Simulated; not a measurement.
# ZrH: a two-dimensional strain map, part 3 of 3

This session takes ZrH and sets out to map the energy over biaxial and axial strain.

DFT r2SCAN, scalar-relativistic, plane waves, PAW.

## Step 24: At p = -0.040, q = -0.040

input.yaml

```yaml
crystal:
  lattice:
    - [3.1130800306, 0.0, 0.0]
    - [0.0, 3.1130800306, 0.0]
    - [0.0, 0.0, 4.75008]
  atoms:
    - { symbol: Zr, position: [0.0, 0.5, 0.0] }
    - { symbol: Zr, position: [0.5, 0.0, 0.5] }
    - { symbol: H, position: [0.0, 0.0, 0.75] }
    - { symbol: H, position: [0.0, 0.0, 0.25] }
basis:
  ecutwfc: 500
kpoints:
  mp_grid: { grid: [14, 14, 10] }
hamiltonian:
  xc: r2scan
scf:
  occupations: { method: gaussian, width: 0.15 }
output:
  forces: true
  stress: true
  eigenvalues: true
  write_density: true
  write_potential: true
  elf: true
  volumetric_format: npy
```

Started as:

```sh
$ dft run input.yaml --threads 1 --pin off --max-ram 2560MiB --backend cpu --events-out ev --progress --plain --runs-dir out
```

Output, cut to the lines that bear on the results:

```text
[...]
SCF converged after 7 iterations
Free energy (F): -8423.562762 eV
[...]
E sigma→0 (E₀):  -8423.553734 eV
Entropy (-TS):   -0.018057 eV (-4.514 meV/atom)
Fermi energy:    14.815163 eV
[...]
--- Forces (eV/Å), atoms counted from 1 ---
  atom   1  Zr     0.00000000     0.00000000     0.00000000
  atom   2  Zr     0.00000000     0.00000000     0.00000000
  atom   3  H      0.00000000     0.00000000    -0.00000000
[...]
--- Stress (GPa, compression-positive) ---
       18.851715       0.000000       0.000000
        0.000000      18.851715       0.000000
        0.000000       0.000000      21.643688
  P = ⅓ Tr σ = 19.7824 GPa (197.824 kbar)
--- Band table (eV; the first three rows and the last of 216) ---
  k-point 0: bands = ["-35.5944", "-35.3974", "-13.5114", "-12.7112", "-12.7112", "-12.4063", "-12.3758", "-12.3758", "5.2992", "11.0270", "11.2300", "11.3066", "14.9026", "15.6605", "15.6605", "17.6621", "18.9390"]
[...]
```

Run time: 16 s. Hardware: 1 thread of Oxide Virtual Turin-like (Zen 5), shared host; peak memory 0.57 GiB.

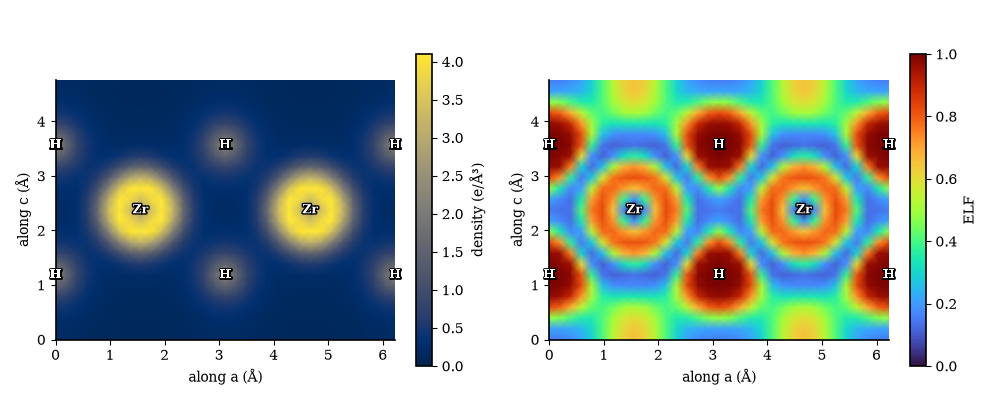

Density (left) and ELF (right) in a lattice plane of the grid's cell (edges 3.11 and 4.75 Å, at 0.000 of the third edge), which holds Zr and H. Only atoms in the plane are labelled. Both are smooth fields of the valence electrons: close to the nuclei they are not physical.

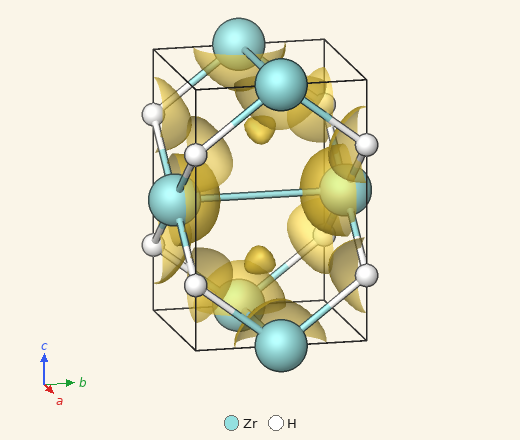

Surface of ELF = 0.67, drawn in one cell.

Outside the cores ELF peaks at 1.00 at H; 0.73 between the atoms, 2.0 Å from Zr.

## Step 25: Point p = -0.040, q = 0.040

Edit input.yaml of step 24 so:

```diff
@@ -4,3 +4,3 @@
     - [0.0, 3.1130800306, 0.0]
-    - [0.0, 0.0, 4.75008]
+    - [0.0, 0.0, 5.14592]
   atoms:
```

Started as:

```sh
$ dft run input.yaml --threads 1 --pin off --max-ram 2560MiB --backend cpu --events-out ev --progress --plain --runs-dir out
```

Output, cut to the lines that bear on the results:

```text
[...]
SCF converged after 7 iterations
Free energy (F): -8423.825789 eV
[...]
E sigma→0 (E₀):  -8423.815858 eV
Entropy (-TS):   -0.019862 eV (-4.965 meV/atom)
Fermi energy:    13.393396 eV
[...]
--- Forces (eV/Å), atoms counted from 1 ---
  atom   1  Zr     0.00000000     0.00000000     0.00000000
  atom   2  Zr     0.00000000    -0.00000000    -0.00000000
  atom   3  H     -0.00000000     0.00000000     0.00000000
[...]
--- Stress (GPa, compression-positive) ---
        7.968646       0.000000       0.000000
        0.000000       7.968646      -0.000000
        0.000000      -0.000000       1.166497
  P = ⅓ Tr σ = 5.7013 GPa (57.013 kbar)
--- Band table (eV; the first three rows and the last of 216) ---
  k-point 0: bands = ["-37.0598", "-36.9468", "-14.8163", "-14.1112", "-14.1112", "-14.0230", "-13.9086", "-13.9086", "4.4275", "9.2539", "10.2147", "10.4583", "13.1862", "14.7407", "14.7407", "15.3360", "17.8578"]
[...]
```

It took 17 s on 1 thread of Oxide Virtual Turin-like (Zen 5), shared host; peak memory 0.6 GiB.

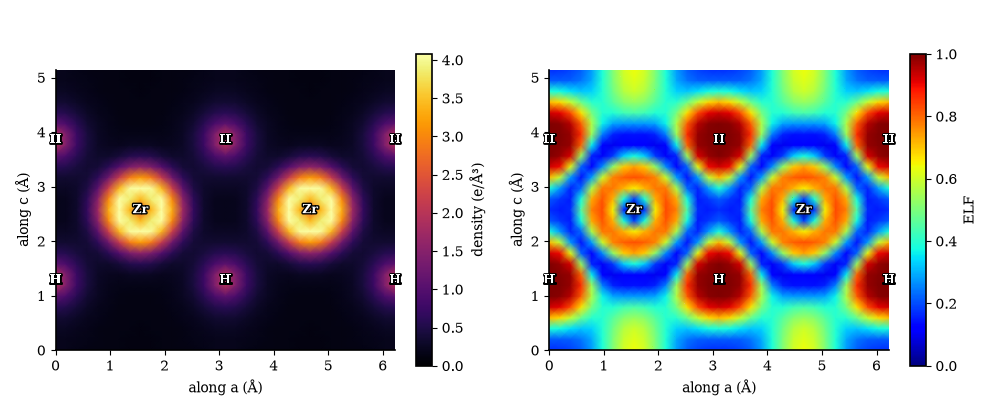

Density (left) and ELF (right) in a lattice plane of the grid's cell (edges 3.11 and 5.15 Å, at 0.000 of the third edge), which holds Zr and H. Only atoms in the plane are labelled. Both are smooth fields of the valence electrons: close to the nuclei they are not physical.

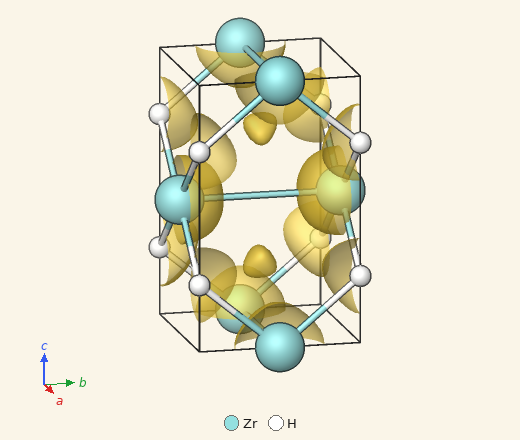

Surface of ELF = 0.65, drawn in one cell.

The highest ELF values outside the cores: 1.00 at H; 0.71 between the atoms, 2.0 Å from Zr.

## Step 26: Point p = 0.040, q = -0.040

Edit input.yaml of step 25 so:

```diff
@@ -2,5 +2,5 @@
   lattice:
-    - [3.1130800306, 0.0, 0.0]
-    - [0.0, 3.1130800306, 0.0]
-    - [0.0, 0.0, 5.14592]
+    - [3.3725033664, 0.0, 0.0]
+    - [0.0, 3.3725033664, 0.0]
+    - [0.0, 0.0, 4.75008]
   atoms:
@@ -22,5 +22 @@
   eigenvalues: true
-  write_density: true
-  write_potential: true
-  elf: true
-  volumetric_format: npy
```

Started as:

```sh
$ dft run input.yaml --threads 1 --pin off --max-ram 2560MiB --backend cpu --events-out ev --progress --plain --runs-dir out
```

Output, cut to the lines that bear on the results:

```text
[...]
SCF converged after 7 iterations
Free energy (F): -8423.857516 eV
[...]
E sigma→0 (E₀):  -8423.845080 eV
Entropy (-TS):   -0.024872 eV (-6.218 meV/atom)
Fermi energy:    12.405972 eV
[...]
--- Forces (eV/Å), atoms counted from 1 ---
  atom   1  Zr     0.00000000     0.00000000     0.00000000
  atom   2  Zr    -0.00000000     0.00000000     0.00000000
  atom   3  H      0.00000000     0.00000000     0.00000000
[...]
--- Stress (GPa, compression-positive) ---
       -4.361649       0.000000       0.000000
        0.000000      -4.361649       0.000000
        0.000000       0.000000       0.141289
  P = ⅓ Tr σ = -2.8607 GPa (-28.607 kbar)
--- Band table (eV; the first three rows and the last of 216) ---
  k-point 0: bands = ["-38.4979", "-38.3823", "-16.1104", "-15.7541", "-15.7541", "-15.4574", "-15.4574", "-15.4519", "3.2813", "8.6614", "9.1574", "9.3456", "12.8200", "12.8200", "12.9051", "15.2639", "15.3466"]
[...]
```

Wall time 12 s (1 thread of Oxide Virtual Turin-like (Zen 5), shared host); peak memory 0.62 GiB.

## Step 27: At p = 0.040, q = 0.040

Edit input.yaml of step 26 so:

```diff
@@ -4,3 +4,3 @@
     - [0.0, 3.3725033664, 0.0]
-    - [0.0, 0.0, 4.75008]
+    - [0.0, 0.0, 5.14592]
   atoms:
```

Started as:

```sh
$ dft run input.yaml --threads 1 --pin off --max-ram 2560MiB --backend cpu --events-out ev --progress --plain --runs-dir out
```

Output, cut to the lines that bear on the results:

```text
Warning: RAYON_NUM_THREADS=1 ignored (pool sized by the plan → 1); use --threads N
[...]
Pseudopotentials: kind: paw
Pseudopotential: Zr, paw, valence charge 12, recommended cutoff 500 eV (meta_gga), Zr.paw
Pseudopotential: H, paw, valence charge 1, recommended cutoff 500 eV (meta_gga), H.paw
Functional definition: r2SCAN
[...]
Crystal: 4 atoms, lattice volume = 58.529 Å³
[...]
  atom   4  H      0.00000000     0.00000000     0.00000000
[...]
--- Stress (GPa, compression-positive) ---
      -10.466262       0.000000       0.000000
        0.000000     -10.466262      -0.000000
        0.000000      -0.000000     -11.226049
  P = ⅓ Tr σ = -10.7195 GPa (-107.195 kbar)
--- Band table (eV; the first three rows and the last of 216) ---
  k-point 0: bands = ["-39.8324", "-39.7651", "-17.3430", "-17.0219", "-17.0219", "-16.8629", "-16.8427", "-16.8427", "2.6117", "7.1411", "8.4147", "8.4188", "11.3265", "11.9373", "11.9373", "13.4025", "14.3348"]
[...]
```

Wall time 13 s (1 thread of Oxide Virtual Turin-like (Zen 5), shared host); peak memory 0.64 GiB.

## Step 28: All points together

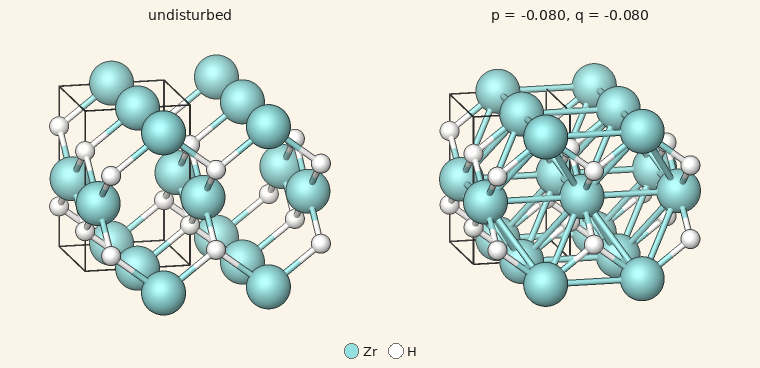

The undisturbed cell and the costliest point of the scan, at one scale, with neighbouring cells.

Energy above the undisturbed cell in meV/atom; points alike by symmetry are filled in, and a dash was not computed:

```
 p \ q  -0.080  -0.040  0.000  0.040  0.080
-0.080   375.1   250.0  165.2  116.5   98.6
-0.040   171.1    89.3   41.0   23.5   32.5
 0.000    60.9    17.3    0.0    8.0   38.6
 0.040    25.2    15.6   25.2   55.0  103.3
 0.080    49.4    69.2  102.5  150.9  214.1
```

Pressure in GPa:

```csv
p \ q,-0.080,-0.040,0.000,0.040,0.080
-0.080,49.1,37.3,27.1,18.6,11.6
-0.040,28.8,19.8,12.1,5.7,0.4
0.000,13.6,6.8,1.0,-3.8,-7.7
0.040,2.1,-2.9,-7.2,-10.7,-13.6
0.080,-6.3,-9.9,-13.0,-15.6,-17.6
```

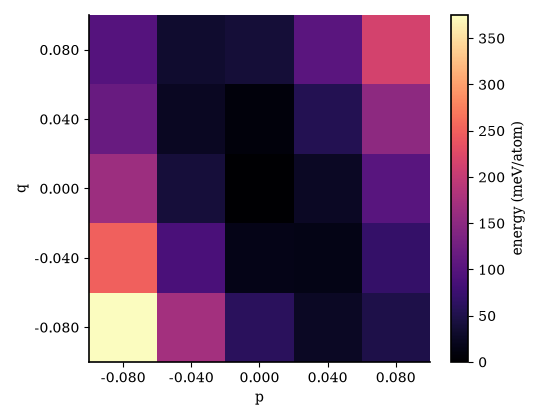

The energy map; blank cells were not computed.

## Step 29: What came out

The summary covers parts 1 to 3.

| quantity | value |
| --- | --- |
| highest point | 375.1 meV/atom at (p, q) = (-0.080, -0.080) |
| lowest point away from the origin | 8.0 meV/atom at (0.000, 0.040) |

What this shows: No computed point lies below the origin. At |p| = |q| = 0.080, points where p and q have the same sign cost 294.6 meV/atom on average, those of opposite sign 74.0: stretching in the plane is cheaper with a contraction along z.
